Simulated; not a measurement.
# CH₆ClGaSi: one molecule under many settings

How do the results and run time of CH₆ClGaSi respond when the settings are drawn wide?

Program: an electronic-structure code, Gaussian basis. Level of theory: the settings change from run to run. These are calculated values, not measurements.

1 further run of the same task is left out (it didn't finish).

## Step 1: The relaxed structure

An earlier PBE0-D4 in a triple-zeta def2 set relaxation fixed the geometry.

10 atoms, charge 0, spin multiplicity 1.

Atoms are counted from 1 here; the program's logs count them from 0.

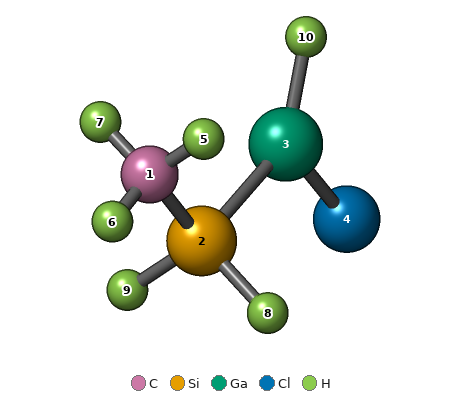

The structure; carbon pink, silicon amber, gallium teal, chlorine blue, hydrogen green; atoms are numbered from 1 in the order of the file.

Coordinates:

```xyz
10

C     0.0168    1.6063    0.5356
Si   -0.5863    0.1168   -0.4346
Ga    0.7065   -1.8754   -0.0405
Cl    0.0315   -3.6101   -1.1451
H    -0.0262    1.4174    1.6103
H    -0.6031    2.4794    0.3196
H     1.0491    1.8508    0.2766
H    -2.0011   -0.1943   -0.0842
H    -0.5394    0.3952   -1.8979
H     1.9521   -2.1861    0.8602
```

## Step 2: PBE/def2-SVPD

This run has charge +1, multiplicity 2, coordinates scaled by 1.25.

in.yaml

```yaml
crystal:
  periodic: [false, false, false]
  atoms:
    - {symbol: C, position_ang: [0.020999, 2.007854, 0.669509]}
    - {symbol: Si, position_ang: [-0.732893, 0.146001, -0.543207]}
    - {symbol: Ga, position_ang: [0.883123, -2.344238, -0.050627]}
    - {symbol: Cl, position_ang: [0.039410, -4.512685, -1.431386]}
    - {symbol: H, position_ang: [-0.032756, 1.771713, 2.012909]}
    - {symbol: H, position_ang: [-0.753882, 3.099294, 0.399462]}
    - {symbol: H, position_ang: [1.311399, 2.313482, 0.345711]}
    - {symbol: H, position_ang: [-2.501355, -0.242901, -0.105220]}
    - {symbol: H, position_ang: [-0.674219, 0.494062, -2.372402]}
    - {symbol: H, position_ang: [2.440172, -2.732593, 1.075251]}
basis:
  gaussian: {orbitals: def2-SVPD}
total_charge: 1
magnetization: {spin_polarized: true, initial_magnetization: 1}
hamiltonian: {xc: {name: PBE}}
output: {forces: true}
```

On the command line:

```bash
> dft run in.yaml --threads 2 --pin off --events-out ev --progress --plain --max-ram 4352MiB
```

Standard output, cut to the lines that bear on the results:

```text
Functional definition: PBE
  name "PBE"
  cite "Perdew, Burke & Ernzerhof, Phys. Rev. Lett. 77, 3865 (1996) doi:10.1103/PhysRevLett.77.3865"
  parent pbe
[...]
1472 factors; their error is unknown
[...]
mean field -73866.92160173 eV, -2714.5593000657 hartree, gradient 1.2e-5 eV, S^2 0.758155; 8 other end points of the search recorded, 0 dependent functions left out
[...]
reference -73866.92166503 eV, -2714.5593023920 hartree; 37, 36 occupied and 120, 121 virtual orbitals, 1472 factors
Total energy: -73866.92166503 eV, -2714.5593023920 hartree
Atom 0 at     0.020999     2.007854     0.669509 Å, force     1.191206     1.340492     1.396199 eV/Å
Atom 1 at    -0.732893     0.146001    -0.543207 Å, force    -1.783530     2.308870    -0.686851 eV/Å
Atom 2 at     0.883123    -2.344238    -0.050627 Å, force     0.434011    -1.370350    -0.095117 eV/Å
Atom 3 at     0.039410    -4.512685    -1.431386 Å, force     0.635236     1.794243     1.091937 eV/Å
Atom 4 at    -0.032756     1.771713     2.012909 Å, force     0.094656     0.586886    -4.190491 eV/Å
Atom 5 at    -0.753882     3.099294     0.399462 Å, force     2.079078    -3.512229     0.534795 eV/Å
Atom 6 at     1.311399     2.313482     0.345711 Å, force    -3.999486    -1.063239     0.887504 eV/Å
Atom 7 at    -2.501355    -0.242901    -0.105220 Å, force     2.746079     0.305866    -0.567804 eV/Å
Atom 8 at    -0.674219     0.494062    -2.372402 Å, force     0.101002    -0.761061     2.714210 eV/Å
Atom 9 at     2.440172    -2.732593     1.075251 Å, force    -1.498251     0.370522    -1.084381 eV/Å
Dipole moment:     0.110506     1.151737     0.462204 e Å
```

Run time: 17 s. Hardware: 2 threads of Intel Xeon Platinum 8375C at 2.90GHz, shared host; peak memory 0.32 GiB.

Largest force 4.232 eV/Å, ⟨S²⟩ 0.758.

## Step 3: PBE0/def2-SVP

Set apart from the defaults: atoms shaken by 0.15 Å, D3(BJ) dispersion, relativity set to none.

in.yaml

```yaml
crystal:
  periodic: [false, false, false]
  atoms:
    - {symbol: C, position_ang: [0.037557, 1.681988, 0.395496]}
    - {symbol: Si, position_ang: [-0.841128, 0.143821, -0.416507]}
    - {symbol: Ga, position_ang: [0.665102, -1.923707, 0.186410]}
    - {symbol: Cl, position_ang: [0.146169, -3.655824, -1.280469]}
    - {symbol: H, position_ang: [-0.320739, 1.367147, 1.677529]}
    - {symbol: H, position_ang: [-0.726855, 2.622067, 0.309927]}
    - {symbol: H, position_ang: [1.151883, 1.877815, 0.487022]}
    - {symbol: H, position_ang: [-2.166197, -0.133256, -0.192927]}
    - {symbol: H, position_ang: [-0.205237, 0.362503, -1.971675]}
    - {symbol: H, position_ang: [1.872319, -2.321512, 0.778331]}
basis:
  gaussian: {orbitals: def2-SVP}
hamiltonian: {xc: {name: PBE0}, dispersion: d3bj, pseudopotentials: {relativity: none}}
output: {forces: true}
```

Launched as before.

Standard output, cut to the lines that bear on the results:

```text
Functional definition: PBE0
  name "PBE0"
  cite "Adamo & Barone, J. Chem. Phys. 110, 6158 (1999) doi:10.1063/1.478522"
  cite "Perdew, Burke & Ernzerhof, Phys. Rev. Lett. 77, 3865 (1996) doi:10.1103/PhysRevLett.77.3865"
  parent pbe
[...]
1106 factors; integrals over basis functions are off by at most 1.3e-3 eV
[...]
mean field -73882.58643671 eV, -2715.1349721333 hartree, gradient 1.1e-5 eV, S^2 0.000000; 0 other end points of the search recorded, 0 dependent functions left out
[...]
reference -73882.58646855 eV, -2715.1349733033 hartree; 37, 37 occupied and 75, 75 virtual orbitals, 1106 factors
Total energy: -73882.78648911 eV, -2715.1423239236 hartree
Atom 0 at     0.037557     1.681988     0.395496 Å, force    -3.946245     0.212245     4.664049 eV/Å
Atom 1 at    -0.841128     0.143821    -0.416507 Å, force     6.696612     0.405183    -1.991518 eV/Å
Atom 2 at     0.665102    -1.923707     0.186410 Å, force    -3.930235     0.712275    -3.106161 eV/Å
Atom 3 at     0.146169    -3.655824    -1.280469 Å, force     0.189968     1.042133     0.933777 eV/Å
Atom 4 at    -0.320739     1.367147     1.677529 Å, force     1.277849     1.011844    -3.368271 eV/Å
Atom 5 at    -0.726855     2.622067     0.309927 Å, force     2.345908    -1.704252    -0.159883 eV/Å
Atom 6 at     1.151883     1.877815     0.487022 Å, force    -1.302145    -0.202500    -0.644390 eV/Å
Atom 7 at    -2.166197    -0.133256    -0.192927 Å, force    -2.680060    -0.094914     0.323656 eV/Å
Atom 8 at    -0.205237     0.362503    -1.971675 Å, force    -1.479083    -0.630308     1.636170 eV/Å
Atom 9 at     1.872319    -2.321512     0.778331 Å, force     2.827430    -0.751706     1.712571 eV/Å
Dipole moment:    -0.086507     0.713512     0.557096 e Å
```

Run time: 3.6 s. Hardware: 2 threads of Intel Xeon Platinum 8375C at 2.90GHz, shared host; peak memory 0.26 GiB.

Largest force 6.998 eV/Å, dipole 4.37 D.

## Step 4: B2GP-PLYP/6-31G*

This run has density fitting with def2-universal-jkfit, high accuracy, the search for lower states set to light.

in.yaml

```yaml
crystal:
  periodic: [false, false, false]
  atoms:
    - {symbol: C, position_ang: [0.016800, 1.606283, 0.535607]}
    - {symbol: Si, position_ang: [-0.586314, 0.116801, -0.434566]}
    - {symbol: Ga, position_ang: [0.706499, -1.875390, -0.040501]}
    - {symbol: Cl, position_ang: [0.031528, -3.610148, -1.145109]}
    - {symbol: H, position_ang: [-0.026205, 1.417370, 1.610327]}
    - {symbol: H, position_ang: [-0.603105, 2.479435, 0.319570]}
    - {symbol: H, position_ang: [1.049120, 1.850785, 0.276569]}
    - {symbol: H, position_ang: [-2.001084, -0.194321, -0.084176]}
    - {symbol: H, position_ang: [-0.539375, 0.395249, -1.897921]}
    - {symbol: H, position_ang: [1.952137, -2.186074, 0.860201]}
basis:
  gaussian: {orbitals: "6-31G*", fitting: {mean_field: def2-universal-jkfit}}
hamiltonian: {xc: {name: B2GP-PLYP}}
accuracy: high
scf: {lower_state_search: light}
output: {forces: true}
```

Same command.

Standard output, cut to the lines that bear on the results:

```text
Functional definition: B2GP-PLYP
  name "B2GP-PLYP"
  cite "Karton, Tarnopolsky, Lamère, Schatz & Martin, J. Phys. Chem. A 112, 12868 (2008) doi:10.1021/jp801805p"
  cite "Becke, Phys. Rev. A 38, 3098 (1988) doi:10.1103/PhysRevA.38.3098"
  cite "Lee, Yang & Parr, Phys. Rev. B 37, 785 (1988) doi:10.1103/PhysRevB.37.785"
[...]
705 factors; integrals over basis functions are off by at most 8.0e-2 eV
[...]
mean field -73873.85923555 eV, -2714.8142534062 hartree, gradient 2.3e-8 eV, S^2 0.000000; 0 other end points of the search recorded, 0 dependent functions left out
20 core orbitals not correlated: weight in the atoms' cores, before any rotation towards them, 1.000 or more for the frozen orbitals, at most 0.000 for the correlated occupied ones
reference -73873.85925782 eV, -2714.8142542248 hartree; 17, 17 occupied and 63, 63 virtual orbitals, 705 factors
[...]
Atom 0 at     0.016800     1.606283     0.535607 Å, force     0.051868     0.132883     0.085077 eV/Å
Atom 1 at    -0.586314     0.116801    -0.434566 Å, force    -0.177071    -0.121724    -0.182215 eV/Å
Atom 2 at     0.706499    -1.875390    -0.040501 Å, force     0.054313     0.113211     0.080407 eV/Å
Atom 3 at     0.031528    -3.610148    -1.145109 Å, force    -0.043768    -0.167365    -0.089438 eV/Å
Atom 4 at    -0.026205     1.417370     1.610327 Å, force     0.007443     0.033887    -0.013724 eV/Å
Atom 5 at    -0.603105     2.479435     0.319570 Å, force     0.031952     0.001446     0.026209 eV/Å
Atom 6 at     1.049120     1.850785     0.276569 Å, force    -0.020951     0.022412     0.021189 eV/Å
Atom 7 at    -2.001084    -0.194321    -0.084176 Å, force     0.077367     0.019886    -0.022315 eV/Å
Atom 8 at    -0.539375     0.395249    -1.897921 Å, force    -0.006341    -0.013856     0.081288 eV/Å
Atom 9 at     1.952137    -2.186074     0.860201 Å, force     0.025188    -0.020779     0.013523 eV/Å
Dipole moment:     0.111836     0.627397     0.293440 e Å
```

It took 14 s on 2 threads of Intel Xeon Platinum 8375C at 2.90GHz, shared host; peak memory 0.25 GiB.

Largest force 0.282 eV/Å, dipole 3.37 D.

## Step 5: PBE0/6-31G*

Options: coordinates scaled by 0.96, finite nuclei.

in.yaml

```yaml
crystal:
  periodic: [false, false, false]
  atoms:
    - {symbol: C, position_ang: [0.016128, 1.542032, 0.514183]}
    - {symbol: Si, position_ang: [-0.562862, 0.112129, -0.417183]}
    - {symbol: Ga, position_ang: [0.678239, -1.800375, -0.038881]}
    - {symbol: Cl, position_ang: [0.030267, -3.465742, -1.099304]}
    - {symbol: H, position_ang: [-0.025156, 1.360675, 1.545914]}
    - {symbol: H, position_ang: [-0.578981, 2.380258, 0.306787]}
    - {symbol: H, position_ang: [1.007155, 1.776754, 0.265506]}
    - {symbol: H, position_ang: [-1.921040, -0.186548, -0.080809]}
    - {symbol: H, position_ang: [-0.517800, 0.379439, -1.822005]}
    - {symbol: H, position_ang: [1.874052, -2.098631, 0.825793]}
basis:
  gaussian: {orbitals: "6-31G*", nuclear_model: gaussian}
hamiltonian: {xc: {name: PBE0}}
output: {forces: true}
```

The command is unchanged.

Standard output, cut to the lines that bear on the results:

```text
Functional definition: PBE0
  name "PBE0"
  cite "Adamo & Barone, J. Chem. Phys. 110, 6158 (1999) doi:10.1063/1.478522"
  cite "Perdew, Burke & Ernzerhof, Phys. Rev. Lett. 77, 3865 (1996) doi:10.1103/PhysRevLett.77.3865"
  parent pbe
[...]
975 factors; integrals over basis functions are off by at most 6.8e-4 eV
[...]
mean field -73890.02135553 eV, -2715.4082003605 hartree, gradient 1.9e-5 eV, S^2 0.000000; 0 other end points of the search recorded, 0 dependent functions left out
[...]
reference -73890.02139000 eV, -2715.4082016270 hartree; 37, 37 occupied and 63, 63 virtual orbitals, 975 factors
Total energy: -73890.02139000 eV, -2715.4082016270 hartree
Atom 0 at     0.016128     1.542032     0.514183 Å, force    -0.053087    -0.072342    -0.066388 eV/Å
Atom 1 at    -0.562862     0.112129    -0.417183 Å, force     0.100137    -0.587604    -0.110121 eV/Å
Atom 2 at     0.678239    -1.800375    -0.038881 Å, force     0.193837     0.691337     0.379848 eV/Å
Atom 3 at     0.030267    -3.465742    -1.099304 Å, force    -0.507480    -1.412168    -0.865489 eV/Å
Atom 4 at    -0.025156     1.360675     1.545914 Å, force    -0.052468    -0.259441     1.799550 eV/Å
Atom 5 at    -0.578981     2.380258     0.306787 Å, force    -0.995617     1.490368    -0.318376 eV/Å
Atom 6 at     1.007155     1.776754     0.265506 Å, force     1.716467     0.453504    -0.394836 eV/Å
Atom 7 at    -1.921040    -0.186548    -0.080809 Å, force    -1.275312    -0.297923     0.279134 eV/Å
Atom 8 at    -0.517800     0.379439    -1.822005 Å, force     0.013820     0.222016    -1.320651 eV/Å
Atom 9 at     1.874052    -2.098631     0.825793 Å, force     0.859704    -0.227748     0.617329 eV/Å
Dipole moment:     0.096647     0.574103     0.263979 e Å
```

It took 3.8 s on 2 threads of Intel Xeon Platinum 8375C at 2.90GHz, shared host.

Largest force 1.820 eV/Å, dipole 3.07 D.

## Step 6: HSE06/def2-SVPD

in.yaml

```yaml
crystal:
  periodic: [false, false, false]
  atoms:
    - {symbol: C, position_ang: [0.016800, 1.606283, 0.535607]}
    - {symbol: Si, position_ang: [-0.586314, 0.116801, -0.434566]}
    - {symbol: Ga, position_ang: [0.706499, -1.875390, -0.040501]}
    - {symbol: Cl, position_ang: [0.031528, -3.610148, -1.145109]}
    - {symbol: H, position_ang: [-0.026205, 1.417370, 1.610327]}
    - {symbol: H, position_ang: [-0.603105, 2.479435, 0.319570]}
    - {symbol: H, position_ang: [1.049120, 1.850785, 0.276569]}
    - {symbol: H, position_ang: [-2.001084, -0.194321, -0.084176]}
    - {symbol: H, position_ang: [-0.539375, 0.395249, -1.897921]}
    - {symbol: H, position_ang: [1.952137, -2.186074, 0.860201]}
basis:
  gaussian: {orbitals: def2-SVPD}
hamiltonian: {xc: {name: HSE06}}
output: {forces: true}
```

The command is unchanged.

Standard output, cut to the lines that bear on the results:

```text
Functional definition: HSE06
  name "HSE06"
  cite "Heyd, Scuseria & Ernzerhof, J. Chem. Phys. 118, 8207 (2003) doi:10.1063/1.1564060"
  cite "Krukau, Vydrov, Izmaylov & Scuseria, J. Chem. Phys. 125, 224106 (2006) doi:10.1063/1.2404663"
  cite "Heyd & Scuseria, J. Chem. Phys. 120, 7274 (2004) doi:10.1063/1.1668634"
  cite "Ernzerhof & Perdew, J. Chem. Phys. 109, 3313 (1998) doi:10.1063/1.476928"
  cite "Perdew, Burke & Ernzerhof, Phys. Rev. Lett. 77, 3865 (1996) doi:10.1103/PhysRevLett.77.3865"
  parent pbe
[...]
  # The whole range is PBE's own exchange, as in plane waves. The composition of these papers is wPBEh.
[...]
1515 factors; integrals over basis functions are off by at most 1.2e-3 eV
184 factors; integrals over basis functions are off by at most 6.3e-7 eV
[...]
Atom 0 at     0.016800     1.606283     0.535607 Å, force    -0.032477    -0.103378    -0.059764 eV/Å
Atom 1 at    -0.586314     0.116801    -0.434566 Å, force     0.014941    -0.104870    -0.021884 eV/Å
Atom 2 at     0.706499    -1.875390    -0.040501 Å, force     0.134554     0.232706     0.183577 eV/Å
Atom 3 at     0.031528    -3.610148    -1.145109 Å, force    -0.099621    -0.270391    -0.167701 eV/Å
Atom 4 at    -0.026205     1.417370     1.610327 Å, force    -0.004569    -0.026464     0.263484 eV/Å
Atom 5 at    -0.603105     2.479435     0.319570 Å, force    -0.142646     0.214042    -0.045470 eV/Å
Atom 6 at     1.049120     1.850785     0.276569 Å, force     0.248557     0.075544    -0.050744 eV/Å
Atom 7 at    -2.001084    -0.194321    -0.084176 Å, force    -0.121620    -0.028742     0.031699 eV/Å
Atom 8 at    -0.539375     0.395249    -1.897921 Å, force     0.006090     0.022779    -0.126987 eV/Å
Atom 9 at     1.952137    -2.186074     0.860201 Å, force    -0.003209    -0.011226    -0.006209 eV/Å
Dipole moment:     0.110040     0.618169     0.289014 e Å
```

It took 7 s on 2 threads of Intel Xeon Platinum 8375C at 2.90GHz, shared host; peak memory 0.49 GiB.

Largest force 0.333 eV/Å, dipole 3.32 D.

## Step 7: SPW92/def2-SVPD

Set apart from the defaults: coordinates scaled by 0.96, the search for lower states set to off.

in.yaml

```yaml
crystal:
  periodic: [false, false, false]
  atoms:
    - {symbol: C, position_ang: [0.016128, 1.542032, 0.514183]}
    - {symbol: Si, position_ang: [-0.562862, 0.112129, -0.417183]}
    - {symbol: Ga, position_ang: [0.678239, -1.800375, -0.038881]}
    - {symbol: Cl, position_ang: [0.030267, -3.465742, -1.099304]}
    - {symbol: H, position_ang: [-0.025156, 1.360675, 1.545914]}
    - {symbol: H, position_ang: [-0.578981, 2.380258, 0.306787]}
    - {symbol: H, position_ang: [1.007155, 1.776754, 0.265506]}
    - {symbol: H, position_ang: [-1.921040, -0.186548, -0.080809]}
    - {symbol: H, position_ang: [-0.517800, 0.379439, -1.822005]}
    - {symbol: H, position_ang: [1.874052, -2.098631, 0.825793]}
basis:
  gaussian: {orbitals: def2-SVPD}
hamiltonian: {xc: {name: SPW92}}
scf: {lower_state_search: off}
output: {forces: true}
```

Launched as before.

Standard output, cut to the lines that bear on the results:

```text
Functional definition: SPW92
  name "SPW92"
  cite "Dirac, Proc. Camb. Phil. Soc. 26, 376 (1930) doi:10.1017/S0305004100016108"
  cite "Slater, Phys. Rev. 81, 385 (1951) doi:10.1103/PhysRev.81.385"
  cite "Perdew & Wang, Phys. Rev. B 45, 13244 (1992) doi:10.1103/PhysRevB.45.13244"
[...]
1472 factors; their error is unknown
[...]
mean field -73734.82724753 eV, -2709.7049220858 hartree, gradient 5.9e-6 eV, S^2 0.000000; 0 other end points of the search recorded, 0 dependent functions left out
[...]
reference -73734.82729768 eV, -2709.7049239287 hartree; 37, 37 occupied and 120, 120 virtual orbitals, 1472 factors
Total energy: -73734.82729768 eV, -2709.7049239287 hartree
Atom 0 at     0.016128     1.542032     0.514183 Å, force    -0.258653    -0.669446    -0.426213 eV/Å
Atom 1 at    -0.562862     0.112129    -0.417183 Å, force     0.529732    -0.633050     0.221456 eV/Å
Atom 2 at     0.678239    -1.800375    -0.038881 Å, force     0.059138     0.848336     0.322359 eV/Å
Atom 3 at     0.030267    -3.465742    -1.099304 Å, force    -0.469509    -1.224466    -0.774144 eV/Å
Atom 4 at    -0.025156     1.360675     1.545914 Å, force    -0.077144    -0.368596     2.256315 eV/Å
Atom 5 at    -0.578981     2.380258     0.306787 Å, force    -1.285347     1.834824    -0.440038 eV/Å
Atom 6 at     1.007155     1.776754     0.265506 Å, force     2.162183     0.533966    -0.521462 eV/Å
Atom 7 at    -1.921040    -0.186548    -0.080809 Å, force    -1.476942    -0.356390     0.341862 eV/Å
Atom 8 at    -0.517800     0.379439    -1.822005 Å, force     0.036516     0.254012    -1.536191 eV/Å
Atom 9 at     1.874052    -2.098631     0.825793 Å, force     0.780027    -0.219191     0.556057 eV/Å
Dipole moment:     0.087754     0.551693     0.249571 e Å
Checks for a lower state left out: stability, starts, cluster_reference, orbital_swaps, neighbouring_geometries, increment
```

It took 1.5 s on 2 threads of Intel Xeon Platinum 8375C at 2.90GHz, shared host.

Largest force 2.288 eV/Å, dipole 2.94 D.

## Step 8: LC-wPBE/cc-pVTZ

in.yaml

```yaml
crystal:
  periodic: [false, false, false]
  atoms:
    - {symbol: C, position_ang: [0.016800, 1.606283, 0.535607]}
    - {symbol: Si, position_ang: [-0.586314, 0.116801, -0.434566]}
    - {symbol: Ga, position_ang: [0.706499, -1.875390, -0.040501]}
    - {symbol: Cl, position_ang: [0.031528, -3.610148, -1.145109]}
    - {symbol: H, position_ang: [-0.026205, 1.417370, 1.610327]}
    - {symbol: H, position_ang: [-0.603105, 2.479435, 0.319570]}
    - {symbol: H, position_ang: [1.049120, 1.850785, 0.276569]}
    - {symbol: H, position_ang: [-2.001084, -0.194321, -0.084176]}
    - {symbol: H, position_ang: [-0.539375, 0.395249, -1.897921]}
    - {symbol: H, position_ang: [1.952137, -2.186074, 0.860201]}
basis:
  gaussian: {orbitals: cc-pVTZ}
hamiltonian: {xc: {name: LC-wPBE}}
output: {forces: true}
```

Launched as before.

Standard output, cut to the lines that bear on the results:

```text
Functional definition: LC-wPBE
  name "LC-wPBE"
  cite "Vydrov & Scuseria, J. Chem. Phys. 125, 234109 (2006) doi:10.1063/1.2409292"
  cite "Heyd & Scuseria, J. Chem. Phys. 120, 7274 (2004) doi:10.1063/1.1668634"
  cite "Ernzerhof & Perdew, J. Chem. Phys. 109, 3313 (1998) doi:10.1063/1.476928"
  cite "Perdew, Burke & Ernzerhof, Phys. Rev. Lett. 77, 3865 (1996) doi:10.1103/PhysRevLett.77.3865"
  parent pbe
[...]
1435 factors; their error is unknown
449 factors; integrals over basis functions are off by at most 4.3e-5 eV
[...]
mean field -73903.77004671 eV, -2715.9134554419 hartree, gradient 3.1e-5 eV, S^2 0.000000; 0 other end points of the search recorded, 0 dependent functions left out
[...]
reference -73903.77004671 eV, -2715.9134554422 hartree; 37, 37 occupied and 188, 188 virtual orbitals, 1435 factors
Total energy: -73903.77004671 eV, -2715.9134554422 hartree
Atom 0 at     0.016800     1.606283     0.535607 Å, force     0.004682     0.023968     0.011622 eV/Å
Atom 1 at    -0.586314     0.116801    -0.434566 Å, force     0.070850    -0.104617     0.023106 eV/Å
Atom 2 at     0.706499    -1.875390    -0.040501 Å, force     0.016607    -0.120062    -0.025511 eV/Å
Atom 3 at     0.031528    -3.610148    -1.145109 Å, force     0.086234     0.207206     0.136429 eV/Å
Atom 4 at    -0.026205     1.417370     1.610327 Å, force     0.003512     0.019422    -0.080577 eV/Å
Atom 5 at    -0.603105     2.479435     0.319570 Å, force     0.052947    -0.072099     0.019244 eV/Å
Atom 6 at     1.049120     1.850785     0.276569 Å, force    -0.079056    -0.013881     0.021545 eV/Å
Atom 7 at    -2.001084    -0.194321    -0.084176 Å, force     0.049413     0.010701    -0.008205 eV/Å
Atom 8 at    -0.539375     0.395249    -1.897921 Å, force     0.002093    -0.008358     0.050268 eV/Å
Atom 9 at     1.952137    -2.186074     0.860201 Å, force    -0.207282     0.057721    -0.147922 eV/Å
Dipole moment:     0.119785     0.604806     0.292523 e Å
```

It took 7 s on 2 threads of Intel Xeon Platinum 8375C at 2.90GHz, shared host; peak memory 0.45 GiB.

Largest force 0.263 eV/Å, dipole 3.28 D.

[end of part 1 of 2]
